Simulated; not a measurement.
## GaIr (Pm-3m): heat capacity C_V against temperature, fitted and tested on a withheld row

System: GaIr (Pm-3m), 1 Ga and 1 Ir in the cell. Cell as run: a = 3.020, b = 3.020, c = 3.020 Å, angles 90.0, 90.0, 90.0°, 2 atoms. From the study “Lattice dynamics of GaIr (Pm-3m)”.

Method: DFT PBEsol, scalar-relativistic, plane waves, norm-conserving pseudopotentials. Settings shared by all rows: cutoff 1088.46 eV, 12×12×12 k-mesh, 4×4×4 q-mesh, Methfessel-Paxton occupations, smearing width 0.15 eV. Spin-orbit coupling is left out, which can matter for the heavy elements here. These are harmonic frequencies at zero temperature: anharmonic shifts, linewidths and thermal expansion are left out.

Harmonic thermodynamic functions per atom, from the density of states. Interpolated from a 4×4×4 q mesh.

The table, with one value held back:

```csv
temperature (K),heat capacity C_V (J/mol-atom/K)
0,0.00
50,7.83
100,16.92
200,22.40
300,23.76
400,24.26
500,?
600,24.64
700,24.72
800,24.77
900,24.80
1000,24.83
```

Q: Choose a law, fit it, and give the withheld heat capacity C_V (temperature = 500 K).

**Law.** At high temperature the harmonic heat capacity approaches 3R as C_V = 3R (1 − Θ²/20T² + b/T⁴), a parabola in 1/T², with Θ the second-moment Debye temperature. Only rows above 0.85 × 3R are used. In symbols, C_V = c0 + c1 w + c2 w², w = 10⁴/T², with heat capacity C_V in J/mol-atom/K.

**Fit.** Least squares on 8 rows gives c0 = 24.9402, c1 = -11.0213 and c2 = 3.445.

```csv
temperature (K),w,computed,fit,computed − fit
200,0.25,22.40,22.400,0.000
300,0.11111,23.76,23.758,0.002
400,0.0625,24.26,24.265,-0.005
600,0.027778,24.64,24.637,0.003
700,0.020408,24.72,24.717,0.003
800,0.015625,24.77,24.769,0.001
900,0.012346,24.80,24.805,-0.005
1000,0.01,24.83,24.830,0.000
```

The intercept, 24.94, stands against 3R = 24.94 J/(mol K). From the linear term, Θ = √(−20 × 10⁴ c1 / c0) = 297 K.

**Prediction.** At temperature = 500 K, w = 0.04, so the law predicts 24.505 J/mol-atom/K. The computed value is 24.50 J/mol-atom/K, within one unit of its last digit of the prediction. The row lies between fitted rows, so this is an interpolation. The miss is of the size of the rounding of the printed values.

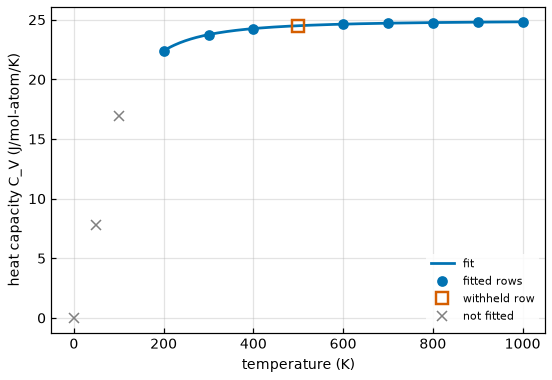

The rows, the fitted law and the withheld row.

Cost of the run (DFPT phonons, PBEsol, GaIr, 2 atoms, k-mesh 12×12×12, cutoff 1088.5 eV, q-mesh 4×4×4): 14 min of wall time on 4 threads of AMD EPYC 7R43 (Zen 3), shared host.

[Logs are printed without paths, hosts, clocks, repeated set-up lines and the standing remarks that a program may print on its own settings, such as how far it seeks lower states.]

[Hosts, paths, dates, database ids (printed as entryN), source tags and the programs' standing remarks are cut or masked in the printed files.]
